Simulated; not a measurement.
**Geometry relaxation of SiH2SO2**

System: SiH2SO2.
Method: RKS PBE0-D4/def2-TZVP.

Figures and captions count atoms from 1; the log counts them from 0 in places.

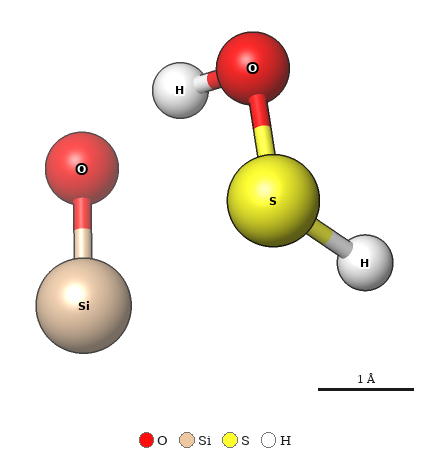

*The structure as given in the input (ball-and-stick view, seen at a tilt).*

Bond lengths as drawn: H–O 1.05 Å, H–S 1.39 Å, O–S 1.63 Å and O–Si 1.58 Å.

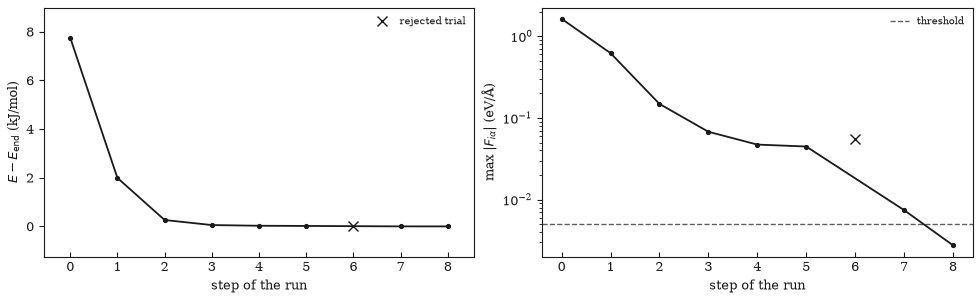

*Progress of the relaxation, step by step (the first geometry is step 0 here and step 1 in the log).*

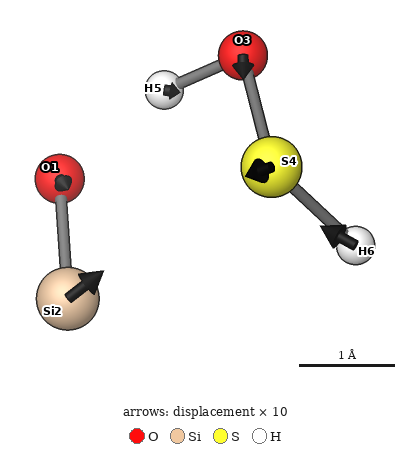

*The starting structure with the displacements as black arrows, magnified 10 times (ball-and-stick view, seen at a tilt). The two geometries are laid on each other by the best rigid fit.*

The largest move after the best rigid fit is that of Si2, 0.049 Å. By element the largest moves are Si 0.049 Å, H 0.045 Å, S 0.037 Å, O 0.028 Å. Among the contacts that change: O3–S4 1.635 → 1.598 Å, O1–Si2 1.579 → 1.542 Å, S4–H6 1.388 → 1.359 Å, O3–H5 1.052 → 1.035 Å. Over 8 geometry steps the energy falls by 7.76 kJ/mol. Largest force component: 1.6 eV/Å at the start, 0.0028 eV/Å at the end. The line search rejected the trial step at point 6 (counted from 0) and went back. (Atoms are counted from 1 in the order of the input.)

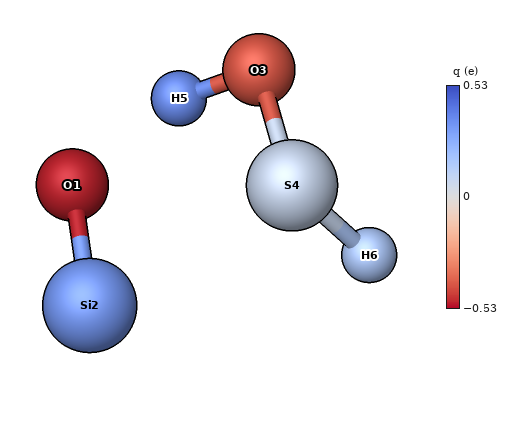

*Mulliken charges, as the colour of each atom (ball-and-stick view, seen at a tilt; atoms are numbered from 1 in the order of the input).*

By element: O −0.50 to −0.41, Si +0.32, S +0.07 and H +0.16 to +0.36 e.

The input that produced these results follows, with the program's output.

Input file
```yaml
crystal:
  periodic: [false, false, false]
  atoms:
    - {symbol: O, position_ang: [-0.460294, 1.144542, -1.114373]}
    - {symbol: Si, position_ang: [-1.749875, 0.712666, -0.312810]}
    - {symbol: O, position_ang: [1.255098, -0.076744, 0.239325]}
    - {symbol: S, position_ang: [0.095905, -0.661033, 1.233241]}
    - {symbol: H, position_ang: [0.720989, 0.503151, -0.457939]}
    - {symbol: H, position_ang: [-0.259804, -1.851165, 0.613951]}
basis:
  gaussian: {orbitals: def2-TZVP}
hamiltonian: {xc: pbe0, dispersion: d4}
relax: {f_tol: 0.005, max_steps: 200}
```

Run as:
```bash
dft run in.yaml --threads 2 --pin off --events-out ev --progress --plain --max-ram 4352MiB
```

The program's output
```
Functional definition: PBE0
  name "PBE0"
  cite "Adamo & Barone, J. Chem. Phys. 110, 6158 (1999) doi:10.1063/1.478522"
  cite "Perdew, Burke & Ernzerhof, Phys. Rev. Lett. 77, 3865 (1996) doi:10.1103/PhysRevLett.77.3865"
  parent pbe
  parameter a = 0.25
  parameter kappa = 0.804
  parameter beta = 0.06672455060314922
  exchange = (1 - a)*pbe_x(kappa = kappa, mu = beta*pi^2/3) + a*exact_x
  correlation = pbe_c(beta = beta)
929 factors; their error is unknown
mean field evaluation 1: about -22820.2293 eV, gradient 7.5e1 eV
mean field evaluation 2: about -22709.9065 eV, gradient 2.1e2 eV
mean field evaluation 4: about -22829.1917 eV, gradient 2.5e1 eV
mean field evaluation 8: about -22830.1759 eV, gradient 1.2e-1 eV
mean field evaluation 16: about -22830.2391 eV, gradient 2.0e-4 eV
mean field -22830.23906313 eV, -838.9958106780 hartree, gradient 5.6e-5 eV, S^2 0.000000; 0 other end points of the search recorded, 0 dependent functions left out
the calculation of the forces begins
reference -22830.23908782 eV, -838.9958115857 hartree; 24, 24 occupied and 124, 124 virtual orbitals, 929 factors
relax step   1: F+E_penalty+E_count = -22830.36956273 eV  Δ(F+E_penalty+E_count) = +0.000e0 eV  max|allowed force component| = 1.633e0 eV/Å  Δτ_max = 0.0000 Å  (28 SCF iters, accepted)
these checks for a lower state are left out or cut short: starts, cluster_reference, orbital_swaps, neighbouring_geometries, increment
929 factors; their error is unknown
mean field -22830.29883685 eV, -838.9980073220 hartree, gradient 2.1e-5 eV, S^2 0.000000; 0 other end points of the search recorded, 0 dependent functions left out
the calculation of the forces begins
reference -22830.29886119 eV, -838.9980082164 hartree; 24, 24 occupied and 124, 124 virtual orbitals, 929 factors
relax step   2: F+E_penalty+E_count = -22830.42930100 eV  Δ(F+E_penalty+E_count) = -5.974e-2 eV  max|allowed force component| = 6.212e-1 eV/Å  Δτ_max = 0.0757 Å  (32 SCF iters, accepted)
these checks for a lower state are left out or cut short: starts, cluster_reference, orbital_swaps, neighbouring_geometries, increment
929 factors; their error is unknown
mean field evaluation 32: about -22830.3165 eV, gradient 1.7e-5 eV
mean field -22830.31648015 eV, -838.9986557013 hartree, gradient 1.7e-5 eV, S^2 0.000000; 0 other end points of the search recorded, 0 dependent functions left out
the calculation of the forces begins
reference -22830.31650445 eV, -838.9986565944 hartree; 24, 24 occupied and 124, 124 virtual orbitals, 929 factors
relax step   3: F+E_penalty+E_count = -22830.44723328 eV  Δ(F+E_penalty+E_count) = -1.793e-2 eV  max|allowed force component| = 1.485e-1 eV/Å  Δτ_max = 0.0234 Å  (33 SCF iters, accepted)
these checks for a lower state are left out or cut short: starts, cluster_reference, orbital_swaps, neighbouring_geometries, increment
929 factors; their error is unknown
mean field -22830.31852107 eV, -838.9987307035 hartree, gradient 1.5e-5 eV, S^2 0.000000; 0 other end points of the search recorded, 0 dependent functions left out
the calculation of the forces begins
reference -22830.31854545 eV, -838.9987315996 hartree; 24, 24 occupied and 124, 124 virtual orbitals, 929 factors
relax step   4: F+E_penalty+E_count = -22830.44938172 eV  Δ(F+E_penalty+E_count) = -2.148e-3 eV  max|allowed force component| = 6.773e-2 eV/Å  Δτ_max = 0.0137 Å  (33 SCF iters, accepted)
these checks for a lower state are left out or cut short: starts, cluster_reference, orbital_swaps, neighbouring_geometries, increment
929 factors; their error is unknown
mean field -22830.31879939 eV, -838.9987409316 hartree, gradient 1.5e-5 eV, S^2 0.000000; 0 other end points of the search recorded, 0 dependent functions left out
the calculation of the forces begins
reference -22830.31882380 eV, -838.9987418287 hartree; 24, 24 occupied and 124, 124 virtual orbitals, 929 factors
relax step   5: F+E_penalty+E_count = -22830.44968111 eV  Δ(F+E_penalty+E_count) = -2.994e-4 eV  max|allowed force component| = 4.716e-2 eV/Å  Δτ_max = 0.0093 Å  (33 SCF iters, accepted)
these checks for a lower state are left out or cut short: starts, cluster_reference, orbital_swaps, neighbouring_geometries, increment
929 factors; their error is unknown
mean field -22830.31890311 eV, -838.9987447434 hartree, gradient 1.4e-5 eV, S^2 0.000000; 0 other end points of the search recorded, 0 dependent functions left out
the calculation of the forces begins
reference -22830.31892752 eV, -838.9987456405 hartree; 24, 24 occupied and 124, 124 virtual orbitals, 929 factors
relax step   6: F+E_penalty+E_count = -22830.44975764 eV  Δ(F+E_penalty+E_count) = -7.654e-5 eV  max|allowed force component| = 4.467e-2 eV/Å  Δτ_max = 0.0037 Å  (34 SCF iters, accepted)
these checks for a lower state are left out or cut short: starts, cluster_reference, orbital_swaps, neighbouring_geometries, increment
929 factors; their error is unknown
mean field -22830.31867745 eV, -838.9987364504 hartree, gradient 1.5e-5 eV, S^2 0.000000; 0 other end points of the search recorded, 0 dependent functions left out
the calculation of the forces begins
reference -22830.31870189 eV, -838.9987373485 hartree; 24, 24 occupied and 124, 124 virtual orbitals, 929 factors
relax step   7: F+E_penalty+E_count = -22830.44961101 eV  Δ(F+E_penalty+E_count) = +1.466e-4 eV  max|allowed force component| = 5.510e-2 eV/Å  Δτ_max = 0.0124 Å  (33 SCF iters, rejected (line search))
these checks for a lower state are left out or cut short: starts, cluster_reference, orbital_swaps, neighbouring_geometries, increment
929 factors; their error is unknown
mean field evaluation 64: about -22830.3191 eV, gradient 4.4e-5 eV
mean field -22830.31905585 eV, -838.9987503565 hartree, gradient 1.5e-5 eV, S^2 0.000000; 0 other end points of the search recorded, 0 dependent functions left out
the calculation of the forces begins
reference -22830.31908028 eV, -838.9987512543 hartree; 24, 24 occupied and 124, 124 virtual orbitals, 929 factors
relax step   8: F+E_penalty+E_count = -22830.44994696 eV  Δ(F+E_penalty+E_count) = -1.893e-4 eV  max|allowed force component| = 7.448e-3 eV/Å  Δτ_max = 0.0052 Å  (34 SCF iters, accepted)
these checks for a lower state are left out or cut short: starts, cluster_reference, orbital_swaps, neighbouring_geometries, increment
929 factors; their error is unknown
mean field -22830.31905536 eV, -838.9987503384 hartree, gradient 1.5e-5 eV, S^2 0.000000; 0 other end points of the search recorded, 0 dependent functions left out
the calculation of the forces begins
reference -22830.31907979 eV, -838.9987512363 hartree; 24, 24 occupied and 124, 124 virtual orbitals, 929 factors
relax step   9: F+E_penalty+E_count = -22830.44995146 eV  Δ(F+E_penalty+E_count) = -4.496e-6 eV  max|allowed force component| = 2.762e-3 eV/Å  Δτ_max = 0.0010 Å  (36 SCF iters, accepted)
929 factors; their error is unknown
mean field -22830.31905536 eV, -838.9987503384 hartree, gradient 6.1e-5 eV, S^2 0.000000; 1 other end points of the search recorded, 0 dependent functions left out
the calculation of the forces begins
reference -22830.31907979 eV, -838.9987512363 hartree; 24, 24 occupied and 124, 124 virtual orbitals, 929 factors
Total energy: -22830.44997589 eV, -839.0035615792 hartree
Atom 0 at    -0.470422     1.133013    -1.099305 Å, force     0.001762     0.001005    -0.001341 eV/Å
Atom 1 at    -1.709956     0.688441    -0.296685 Å, force    -0.001610    -0.000489     0.000937 eV/Å
Atom 2 at     1.229642    -0.085759     0.245209 Å, force     0.001037     0.000324    -0.002762 eV/Å
Atom 3 at     0.080367    -0.640779     1.206317 Å, force    -0.002113    -0.000302     0.001550 eV/Å
Atom 4 at     0.723973     0.486346    -0.453118 Å, force     0.000161    -0.000021     0.001311 eV/Å
Atom 5 at    -0.251586    -1.809845     0.598977 Å, force     0.000762    -0.000517     0.000305 eV/Å
Dipole moment:    -0.492924    -0.355333     0.285931 e Å
```

Trajectory as extended XYZ (Å, eV, eV/Å), 9 frames, from step=1 to step=9
```
6
Properties=species:S:1:pos:R:3:forces:R:3 step=1 energy=-22830.36956
O    -0.4603    1.1445   -1.1144   -1.4128  -0.4656   0.8814
Si   -1.7499    0.7127   -0.3128    1.6326   0.3670  -0.7687
O     1.2551   -0.0767    0.2393   -1.0284  -0.1890   0.3042
S     0.0959   -0.6610    1.2332    0.4171  -0.0121  -0.9965
H     0.7210    0.5032   -0.4579    0.1461  -0.2923   0.3473
H    -0.2598   -1.8512    0.6140    0.2453   0.5920   0.2322
6
Properties=species:S:1:pos:R:3:forces:R:3 step=2 energy=-22830.42930
O    -0.4599    1.1372   -1.1105   -0.6155  -0.2844   0.4921
Si   -1.6959    0.6718   -0.2791    0.5305   0.2887  -0.4804
O     1.2349   -0.0793    0.2403   -0.5351  -0.1913   0.3884
S     0.0662   -0.6381    1.2143    0.5205   0.0223  -0.6212
H     0.7171    0.4956   -0.4594    0.0475  -0.0697   0.0808
H    -0.2605   -1.8157    0.5958    0.0522   0.2344   0.1403
6
Properties=species:S:1:pos:R:3:forces:R:3 step=3 energy=-22830.44723
O    -0.4634    1.1232   -1.0921   -0.1451  -0.0232   0.0571
Si   -1.7080    0.6793   -0.2874    0.1485   0.0569  -0.1055
O     1.2345   -0.0881    0.2455   -0.1237   0.0413   0.0255
S     0.0709   -0.6287    1.1974    0.0974  -0.0642   0.0650
H     0.7200    0.4841   -0.4527    0.0642   0.0312  -0.0533
H    -0.2520   -1.7985    0.5906   -0.0413  -0.0421   0.0113
6
Properties=species:S:1:pos:R:3:forces:R:3 step=4 energy=-22830.44938
O    -0.4641    1.1319   -1.0960   -0.0192  -0.0116   0.0155
Si   -1.7034    0.6801   -0.2943   -0.0063   0.0185  -0.0166
O     1.2302   -0.0867    0.2430   -0.0612   0.0262  -0.0080
S     0.0794   -0.6372    1.2039    0.0276  -0.0070   0.0234
H     0.7150    0.4885   -0.4528    0.0677  -0.0019  -0.0115
H    -0.2551   -1.8052    0.5977   -0.0086  -0.0242  -0.0028
6
Properties=species:S:1:pos:R:3:forces:R:3 step=5 energy=-22830.44968
O    -0.4649    1.1307   -1.0988   -0.0070   0.0051   0.0012
Si   -1.7055    0.6892   -0.2948   -0.0130  -0.0032  -0.0028
O     1.2281   -0.0842    0.2449   -0.0371   0.0100  -0.0188
S     0.0789   -0.6406    1.2042    0.0095   0.0008   0.0130
H     0.7157    0.4887   -0.4544    0.0472  -0.0169   0.0129
H    -0.2503   -1.8125    0.6003    0.0005   0.0042  -0.0055
6
Properties=species:S:1:pos:R:3:forces:R:3 step=6 energy=-22830.44976
O    -0.4677    1.1328   -1.1002    0.0120  -0.0051   0.0104
Si   -1.7062    0.6889   -0.2949   -0.0199  -0.0013  -0.0033
O     1.2290   -0.0851    0.2456   -0.0389   0.0273  -0.0424
S     0.0788   -0.6405    1.2042    0.0005  -0.0071   0.0236
H     0.7186    0.4879   -0.4538    0.0447  -0.0199   0.0175
H    -0.2505   -1.8126    0.6006    0.0016   0.0061  -0.0058
6
Properties=species:S:1:pos:R:3:forces:R:3 step=7 energy=-22830.44961 accepted=F
O    -0.4702    1.1355   -1.0943   -0.0210   0.0026  -0.0087
Si   -1.7101    0.6779   -0.2992    0.0127   0.0182  -0.0020
O     1.2304   -0.0890    0.2405    0.0455  -0.0212   0.0551
S     0.0833   -0.6383    1.2077   -0.0053  -0.0184  -0.0295
H     0.7277    0.4893   -0.4518   -0.0402   0.0143  -0.0301
H    -0.2591   -1.8041    0.5986    0.0084   0.0046   0.0152
6
Properties=species:S:1:pos:R:3:forces:R:3 step=8 energy=-22830.44995
O    -0.4700    1.1335   -1.0990   -0.0036  -0.0011   0.0030
Si   -1.7096    0.6877   -0.2968    0.0025   0.0023  -0.0030
O     1.2295   -0.0860    0.2447    0.0044   0.0019  -0.0045
S     0.0804   -0.6405    1.2059   -0.0072  -0.0074   0.0040
H     0.7237    0.4871   -0.4531    0.0002  -0.0019  -0.0007
H    -0.2520   -1.8104    0.5997    0.0036   0.0063   0.0012
6
Properties=species:S:1:pos:R:3:forces:R:3 step=9 energy=-22830.44995
O    -0.4704    1.1330   -1.0993    0.0018   0.0010  -0.0013
Si   -1.7100    0.6884   -0.2967   -0.0016  -0.0005   0.0009
O     1.2296   -0.0858    0.2452    0.0010   0.0003  -0.0028
S     0.0804   -0.6408    1.2063   -0.0021  -0.0003   0.0015
H     0.7240    0.4863   -0.4531    0.0002   0.0000   0.0013
H    -0.2516   -1.8098    0.5990    0.0008  -0.0005   0.0003
```

Results in brief

```tsv
quantity	value
outcome	converged
total energy	−22830.4500 eV
mean-field energy	−22830.3191 eV
dispersion energy	−0.1309 eV
SCF solution under orbital rotations	stable
largest force (length of the vector) at the end	0.003 eV/Å
dipole moment	3.23 D
hardware	2 threads of Arm Neoverse V2, 23 GiB of memory available, shared host
wall time	26 s (CPU time 50 s)
peak memory	0.3 GiB
```
